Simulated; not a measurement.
Geometry relaxation, with input and output: Al₁₈As₁₇ (charge +2) (part 1 of 3)

- system: Al₁₈As₁₇ (defect cell, 35 atoms in the cell, total charge +2)
- method: DFT PBE, scalar-relativistic, plane waves, PAW, spin-polarised

The structure derives from a Materials Project entry. It belongs to a series of runs on one base structure; here: As vacancy (site b), charge +2, atoms relaxed at the host's cell, started again with a moment of 3 μB. Figures and captions count atoms from 1; the log counts them from 0 in places.

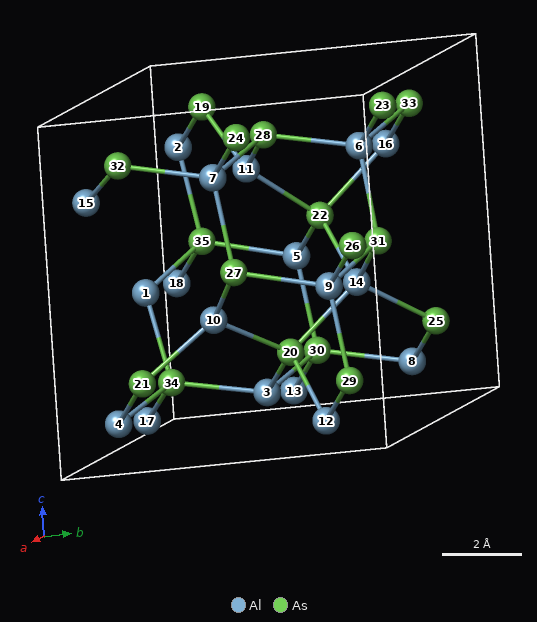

*The starting structure (ball-and-stick view of the cell of the calculation, seen slightly off an axis; atoms are numbered from 1 in the order of the input). An atom can appear more than once, as a periodic image.*

Near neighbours in the periodic cell (some may lie outside the picture): Al has 3 As at 2.42 to 2.44 Å; Al has 4 As at 2.46 to 2.50 Å; As has 4 Al at 2.42 to 2.50 Å.

## Input
```yaml
crystal:
  lattice:
    - [0.0, -7.0003498244, 6.6411715278]
    - [6.0624807833, 3.5001749122, 6.6411715278]
    - [-6.0624807833, 3.5001749122, 6.6411715278]
  atoms:
    - { symbol: Al, position: [0.422761623, 0.0902778405, 0.4222922723], spin: 0.75 }
    - { symbol: Al, position: [0.1112954028, 0.1083682897, 0.7792566792] }
    - { symbol: Al, position: [0.4408354169, 0.4471975435, 0.1108146621] }
    - { symbol: Al, position: [0.7796901033, 0.1083470255, 0.1108368798] }
    - { symbol: Al, position: [0.1112839533, 0.4471933296, 0.4404211987] }
    - { symbol: Al, position: [0.4408544249, 0.778775972, 0.779247225] }
    - { symbol: Al, position: [0.7777027865, 0.4452341351, 0.7772867061] }
    - { symbol: Al, position: [0.1116845856, 0.7791944592, 0.1112436374] }
    - { symbol: Al, position: [0.7796779048, 0.7787898826, 0.440416328] }
    - { symbol: Al, position: [0.7366739226, 0.4042333012, 0.3708130884], spin: 0.75 }
    - { symbol: Al, position: [0.3713624412, 0.4041374061, 0.736201165], spin: 0.75 }
    - { symbol: Al, position: [0.7237852543, 0.7222133553, 0.0542742105] }
    - { symbol: Al, position: [0.0547224228, 0.3912903977, 0.0542738914] }
    - { symbol: Al, position: [0.3893421166, 0.7249272728, 0.388923512] }
    - { symbol: Al, position: [0.7367550686, 0.0386959317, 0.7363757723], spin: 0.75 }
    - { symbol: Al, position: [0.0547457377, 0.722237571, 0.7233387185] }
    - { symbol: Al, position: [0.3893670356, 0.056904325, 0.0569314866] }
    - { symbol: Al, position: [0.0573901803, 0.056895733, 0.3889355444] }
    - { symbol: As, position: [0.2354575934, 0.233184741, 0.9035253029] }
    - { symbol: As, position: [0.5656506409, 0.571491015, 0.2350052099] }
    - { symbol: As, position: [0.9039520769, 0.2331907729, 0.2350180521] }
    - { symbol: As, position: [0.235476604, 0.571469225, 0.5652553131] }
    - { symbol: As, position: [0.5656451797, 0.9029452638, 0.9035511605] }
    - { symbol: As, position: [0.9017972435, 0.5692895961, 0.9013173368] }
    - { symbol: As, position: [0.2368601658, 0.9044116741, 0.2364040299] }
    - { symbol: As, position: [0.903960239, 0.9029789388, 0.5652508632] }
    - { symbol: As, position: [0.847595009, 0.5151106569, 0.5146788988] }
    - { symbol: As, position: [0.5150984165, 0.5151051009, 0.8471405165] }
    - { symbol: As, position: [0.8481823964, 0.846463037, 0.1785180646] }
    - { symbol: As, position: [0.1789600888, 0.5156917392, 0.1785226407] }
    - { symbol: As, position: [0.5174646551, 0.8441135822, 0.5170292401] }
    - { symbol: As, position: [0.8476196119, 0.182627856, 0.8471684205] }
    - { symbol: As, position: [0.1789729557, 0.8464778355, 0.8477443328] }
    - { symbol: As, position: [0.5174680136, 0.1849748606, 0.1761721486] }
    - { symbol: As, position: [0.176598051, 0.1849827904, 0.517042491] }
  host:
    lattice:
      - [4.0416538556, 0.0, 0.0]
      - [-2.0208269278, 3.5001749122, 0.0]
      - [0.0, 0.0, 6.6411715278]
    atoms:
      - { symbol: Al, position: [0.3333333333, 0.6666666667, 0.0006951207] }
      - { symbol: Al, position: [0.6666666667, 0.3333333333, 0.5006951207] }
      - { symbol: As, position: [0.3333333333, 0.6666666667, 0.3753048793] }
      - { symbol: As, position: [0.6666666667, 0.3333333333, 0.8753048793] }
total_charge: 2
basis:
  ecutwfc: 420
  xc_grid: 2
kpoints:
  mp_grid: { grid: [2, 2, 2], shift: [0.5, 0.5, 0.5] }
hamiltonian:
  xc: pbe
scf:
  occupations: { method: gaussian, width: 0.01 }
output:
  forces: true
  stress: false
  eigenvalues: true
  populations: true
  charged_corrections:
    defect_position: [0.56954607, 0.23621274, 0.56954607]
    epsilon: [[11.2462, 0.0, 0.0], [0.0, 11.2462, 0.0], [0.0, 0.0, 12.0316]]
  write_density: true
  write_potential: true
  elf: true
  volumetric_format: npy
magnetization:
  spin_polarized: true
relax:
  adjacent_minimum: "off"
  f_tol: 0.025
  max_steps: 45
```

Launch command:
```bash
dft run input.yaml --threads 4 --pin off --max-ram 10240MiB --backend cpu --events-out ev --progress --plain --runs-dir out
```

## Log
```
Engine: dft, aarch64-unknown-linux-gnu
Pseudopotentials: kind: paw
Pseudopotential: Al, paw, valence charge 3, recommended cutoff 420 eV (normal), Al.paw
Pseudopotential: As, paw, valence charge 15, recommended cutoff 420 eV (normal), As.paw
Functional definition: PBE
  parameter kappa = 0.804
  parameter beta = 0.06672455060314922
  exchange = pbe_x(kappa = kappa, mu = beta*pi^2/3)
  correlation = pbe_c(beta = beta)
Crystal: 35 atoms, lattice volume = 845.544 Å³
Basis set: ecut = 420 eV, 16469 PW (Γ), exchange–correlation on 144×144×144 points (8 copies of the dense FFT grid, shifted against one another)
Bands: 190, of which v1, the nominal top of the filled ones, is band 154 counted from 1 (153 counted from 0)
Symmetry: 1 space group operations
Space group: P1 (ITA 1), of the structure as read, at distance tolerance 9.5e-5 Å
Magnetic group: BNS 1.1 (UNI 1), of the structure as read, at distance tolerance 9.5e-5 Å
k-points: 4 of 8 (time reversal used)
Non-local potential: Al, projectors of the file, l = 0: 2, l = 1: 2, l = 2: 1
Non-local potential: As, projectors of the file, l = 0: 2, l = 1: 2, l = 2: 3, l = 3: 1
PAW form: soft (Blöchl's): semilocal exchange-correlation on the pseudo side does not see the compensation charge
PAW one-centre angular grid: Al, 110 points (default); XC on 64 Gauss nodes
PAW one-centre angular grid: As, 590 points (default); XC on 64 Gauss nodes
Initial density: superposition of atomic densities (chi_scale 0.1, normalization cell)
Starting moments: Σ|m| = 3 μB on 4 of 35 sites
Initial wavefunctions: pseudopotential atomic-orbital guess
Functional: x = pbe(κ = 0.804, μ = 0.2195149727645171), c = pbe(β = 0.06672455060314922)
SCF iter   1: F=—  HF=-92264.085175 eV  |F-HF|=—  |Δ(HF+E_count)|=         —  Δρ=2.17e-2 (↑2.17e-2 ↓2.15e-2)  dr2=3.03e1  dr2_m=7.75e-2  M=1.000 μB ∫|m|=1.266 μB  β_m=0.30  ethr=3.10e-3  ⟨swp⟩=6.0  Hψ=5833  notcnv=0  defer=49
preconditioner: auto → Resta (q_TF=auto, 2.304 Å⁻¹)  ε∞=4.0  [insulator: Δε(μ)=0.091 eV  Ē_g=8.597 eV  σ=0.010 eV  W_gap=1.00  n_scr=196 (ndim 8)  ℏωp=14.9 eV  f_vac=0.006  D(μ)=0.00/eV (n_scr^D=0)  ε∞_Penn≈4.0]
spin=Collinear: Resta preconditioning applied to the charge; magnetization (m = ρ↑ − ρ↓) channel mixes plain (no charge-response kernel on spin).
SCF iter   2: F=—  HF=-92259.169065 eV  |F-HF|=—  |Δ(HF+E_count)|=    4.92e0  Δρ=1.54e-2 (↑1.54e-2 ↓1.53e-2)  dr2=1.40e1  dr2_m=4.20e-2  M=1.000 μB ∫|m|=1.219 μB  β_m=0.30  ethr=3.10e-3  ⟨swp⟩=2.8  Hψ=2012  notcnv=0  defer=246
SCF iter   3: F=—  HF=-92255.263318 eV  |F-HF|=—  |Δ(HF+E_count)|=    3.91e0  Δρ=5.20e-3 (↑4.43e-3 ↓5.20e-3)  dr2=6.92e-1  dr2_m=2.14e-2  M=1.000 μB ∫|m|=1.176 μB  β_m=0.30  ethr=3.10e-3  ⟨swp⟩=4.4  Hψ=1951  notcnv=0  defer=246
SCF iter   4: F=—  HF=-92255.187564 eV  |F-HF|=—  |Δ(HF+E_count)|=   7.58e-2  Δρ=2.27e-3 (↑1.84e-3 ↓2.27e-3)  dr2=8.59e-2  dr2_m=1.23e-2  M=1.000 μB ∫|m|=1.130 μB  β_m=0.30  ethr=2.25e-4  ⟨swp⟩=3.6  Hψ=3078  notcnv=0  defer=238
SCF iter   5: F=—  HF=-92255.238194 eV  |F-HF|=—  |Δ(HF+E_count)|=   5.06e-2  Δρ=1.24e-3 (↑1.20e-3 ↓1.24e-3)  dr2=2.38e-2  dr2_m=7.19e-3  M=1.000 μB ∫|m|=1.100 μB  β_m=0.30  ethr=2.80e-5  ⟨swp⟩=3.0  Hψ=1723  notcnv=0  defer=238
SCF iter   6: F=—  HF=-92255.258448 eV  |F-HF|=—  |Δ(HF+E_count)|=   2.03e-2  Δρ=8.27e-4 (↑8.27e-4 ↓8.07e-4)  dr2=3.67e-3  dr2_m=4.21e-3  M=1.000 μB ∫|m|=1.080 μB  β_m=0.30  ethr=7.75e-6  ⟨swp⟩=3.0  Hψ=2616  notcnv=0  defer=238
SCF iter   7: F=—  HF=-92255.266603 eV  |F-HF|=—  |Δ(HF+E_count)|=   8.15e-3  Δρ=6.32e-4 (↑6.32e-4 ↓5.71e-4)  dr2=1.40e-3  dr2_m=2.48e-3  M=1.000 μB ∫|m|=1.067 μB  β_m=0.30  ethr=1.19e-6  ⟨swp⟩=3.0  Hψ=2810  notcnv=0  defer=238
Mixer restart at iter 7: flushing history
spin-set hold released at iteration 7 (site moments contracting): the magnetisation degrees of freedom join the quasi-Newton model from the next iteration; the mixer history was flushed
SCF iter   8: F=—  HF=-92255.271863 eV  |F-HF|=—  |Δ(HF+E_count)|=   5.26e-3  Δρ=4.83e-4 (↑4.83e-4 ↓4.34e-4)  dr2=7.71e-4  dr2_m=1.46e-3  M=1.000 μB ∫|m|=1.058 μB  β_m=0.65  ethr=4.56e-7  ⟨swp⟩=3.0  Hψ=1815  notcnv=0  defer=238
SCF iter   9: F=—  HF=-92255.279540 eV  |F-HF|=—  |Δ(HF+E_count)|=   7.68e-3  Δρ=5.42e-5 (↑5.42e-5 ↓5.30e-5)  dr2=7.18e-5  dr2_m=1.45e-5  M=1.000 μB ∫|m|=1.037 μB  β_m=0.82  ethr=2.51e-7  ⟨swp⟩=3.5  Hψ=2350  notcnv=0  defer=238
SCF iter  10: F=—  HF=-92255.279643 eV  |F-HF|=—  |Δ(HF+E_count)|=   1.03e-4  Δρ=1.37e-5 (↑1.25e-5 ↓1.37e-5)  dr2=1.01e-5  dr2_m=3.06e-7  M=1.000 μB ∫|m|=1.036 μB  β_m=0.80  ethr=5.09e-9  ⟨swp⟩=18.9  Hψ=15821  notcnv=0
SCF iter  11: F=—  HF=-92255.279647 eV  |F-HF|=—  |Δ(HF+E_count)|=   3.93e-6  Δρ=6.20e-6 (↑5.19e-6 ↓6.20e-6)  dr2=1.58e-6  dr2_m=1.02e-7  M=1.000 μB ∫|m|=1.036 μB  β_m=0.79  ethr=3.30e-9  ⟨swp⟩=10.9  Hψ=11988  notcnv=0
SCF iter  12: F=-92255.279648 eV  HF=-92255.279648 eV  |F-HF|=3.28e-7  |Δ(HF+E_count)|=   1.23e-6  Δρ=2.51e-6 (↑2.28e-6 ↓2.51e-6)  dr2=1.71e-7  dr2_m=2.75e-8  M=1.000 μB ∫|m|=1.036 μB  ethr=5.14e-10  ⟨swp⟩=10.0  Hψ=11893  notcnv=0
SCF 1 converged in 12 iterations: F = -92255.279648 eV  dr2 = 1.71e-7
  greatest PAW one-centre occupation: 0.999 electrons in one spin orbital (limit 2), on the As atom at site 25 (counted from 0), in its partial waves of l = 2
relax step   1: F+E_penalty+E_count = -92255.27964829 eV  Δ(F+E_penalty+E_count) = +0.000e0 eV  max|allowed force component| = 6.904e-3 eV/Å  Δτ_max = 0.0000 Å  (12 SCF iters, dr2 threshold 1.56e-5 eV, accepted)
Initial density: handed on by an earlier stage of this run
Starting moments: Σ|m| = 3 μB on 4 of 35 sites; this step starts from the density that it was given
Initial wavefunctions: those handed on with the density
iter 1 solved again at ethr=5.57e-11 eV; its pass at ethr=3.10e-3 eV (dr2=1.71e-7 eV) is discarded
SCF iter   1: F=—  HF=-92255.279648 eV  |F-HF|=—  |Δ(HF+E_count)|=         —  Δρ=2.51e-6 (↑2.28e-6 ↓2.51e-6)  dr2=1.71e-7  dr2_m=2.75e-8  M=1.000 μB ∫|m|=1.036 μB  β_m=0.30  ethr=5.57e-11  ⟨swp⟩=1.0  Hψ=3568  notcnv=0
preconditioner: auto → Resta (q_TF=auto, 2.304 Å⁻¹)  ε∞=4.4  [insulator: Δε(μ)=0.241 eV  Ē_g=8.144 eV  σ=0.010 eV  W_gap=1.00  n_scr=196 (ndim 8)  ℏωp=14.9 eV  f_vac=0.028  D(μ)=0.00/eV (n_scr^D=0)  ε∞_Penn≈4.4]
spin=Collinear: Resta preconditioning applied to the charge; magnetization (m = ρ↑ − ρ↓) channel mixes plain (no charge-response kernel on spin).
SCF iter   2: F=—  HF=-92255.279648 eV  |F-HF|=—  |Δ(HF+E_count)|=   1.35e-7  Δρ=2.00e-6 (↑1.86e-6 ↓2.00e-6)  dr2=1.18e-7  dr2_m=1.69e-8  M=1.000 μB ∫|m|=1.036 μB  β_m=0.65  ethr=5.57e-11  ⟨swp⟩=2.0  Hψ=1588  notcnv=0
SCF iter   3: F=-92255.279648 eV  HF=-92255.279648 eV  |F-HF|=4.21e-9  |Δ(HF+E_count)|=   2.87e-7  Δρ=2.51e-7 (↑2.51e-7 ↓2.08e-7)  dr2=2.80e-9  dr2_m=1.06e-10  M=1.000 μB ∫|m|=1.036 μB  ethr=3.26e-11  ⟨swp⟩=9.0  Hψ=7501  notcnv=0
SCF 2 converged in 3 iterations: F = -92255.279648 eV  dr2 = 2.80e-9
relax step   2: F+E_penalty+E_count = -92255.27964839 eV  Δ(F+E_penalty+E_count) = -9.785e-8 eV  max|allowed force component| = 6.904e-3 eV/Å  Δτ_max = 0.0000 Å  (3 SCF iters, accepted)
```

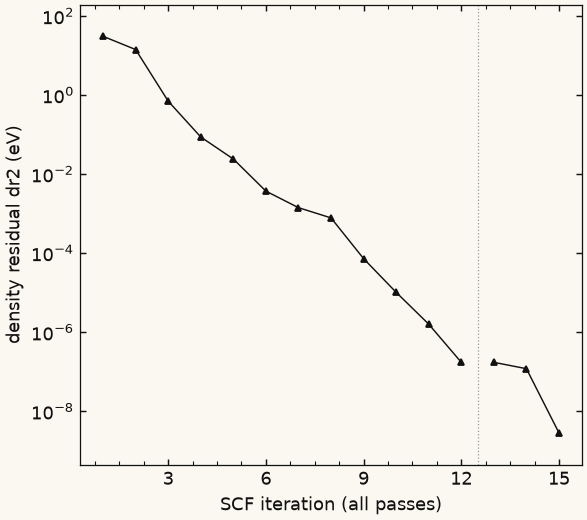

*Convergence of the self-consistent field: density residual dr2 against the SCF iteration. The dotted lines part the SCF passes of the relaxation: geometry steps, rejected trials and re-solves on a re-selected basis.*

The passes take 12 and 3 iterations.

```
SCF converged after 3 iterations
Magnetization: 1.0000 μB (154.0000 up, 153.0000 down)
Absolute magnetization: 1.0373 μB (∫|ρ↑−ρ↓|, with the PAW one-centre terms)
Spin contamination: 0.0056 ħ² per cell (⟨S²⟩ above its minimum at these occupations)
Per-site moments (μB) at R_I (Å): [(0.01534249882021926, 0.9963614684674792), (0.0014990886834082378, 1.0131850834120568), (0.0015067715499717672, 1.0131455807806495), (0.0014981808433167112, 1.0131650374957188), (0.0015019711385495223, 1.0132186824721217), (0.001507971295245126, 1.0131666522168035), (0.0044522375730159675, 1.01735209501322), (0.00021696715013150346, 1.018396919080848), (0.001502289319153899, 1.0132189773086806), (0.04045888656988645, 1.005689967356845), (0.04065359014914416, 1.005777155185835), (0.005573467575971242, 1.0178486638415971), (0.005583050977782002, 1.017828575253581), (0.002479790031344367, 1.0182339431293645), (0.040312768080081225, 1.0056581463607268), (0.005582559971416009, 1.0178260551949734), (0.0024836459505345643, 1.0181265919433564), (0.002485136251366957, 1.0182445215294382), (0.006798668784520102, 1.005823284965524), (0.006784883531546685, 1.005689967356845), (0.006772521262606733, 1.0057452412120065), (0.0068011762412590075, 1.005777155185835), (0.0067661949903488165, 1.0056581463607268), (-0.0002924706644739377, 1.0178260551949734), (3.373932227686218e-5, 1.0184307252963385), (0.006756497402609113, 1.0056727560599954), (0.005876490777195678, 1.0062442245503667), (0.0059012990470533435, 1.0061361529805652), (-0.00025797041325697855, 1.0131650374957188), (-0.00025924144176094755, 1.0131455807806495), (0.0017285189801013508, 0.9965427631330676), (0.00584918241808409, 1.0060767619241306), (-0.0002587746939095143, 1.0131666522168035), (0.00172906526161359, 0.9963614684674792), (0.0017375302737708744, 0.9965556695379404)]
Free energy (F): -92255.279648 eV
Harris-Foulkes:  -92255.279648 eV  (|F-HF|=4.21e-9)
Internal energy: -92255.279648 eV  (E = F + TS)
E sigma→0 (E₀):  -92255.279648 eV
Fermi energy:    6.209172 eV
--- Per-component energies (eV) ---
  E_band       = -4741.016706
  E_kinetic    = 2138.113897
  E_local      = -38215.380683  (includes V_loc(G=0)·N_el)
  E_nonlocal   = -11211.054391
  E_hartree    = 20260.283298
  E_xc         = -2036.893416
  E_vxc        = -1836.430102  (∫ρ·V_xc dr)
  E_paw        = -39619.162576  (= ΣΔE_a)
  E_vpaw       = 3863.172504  (= ΣTr[D̂ρ^β])
  E_aug_tail   = 0.000102  (compensation charges beyond the density's cutoff)
  E_ewald      = -23571.185879
  E_smearing   = -0.000000  (= −TS)
  E_closure    = -0.000000  (closes the sum)
  E_deformation_potential = 24.185812  (in the stress; not in F)
  Σ components = -92255.279648   (vs F -92255.279648, Δ=0.00e0)
```

The PBE relaxation behind this (35 atoms in its input) took 2.5 min (wall time) on 4 threads of Arm Neoverse V2, with a peak memory of 3.3 GiB. The machine was shared with other jobs. The program was a development build.
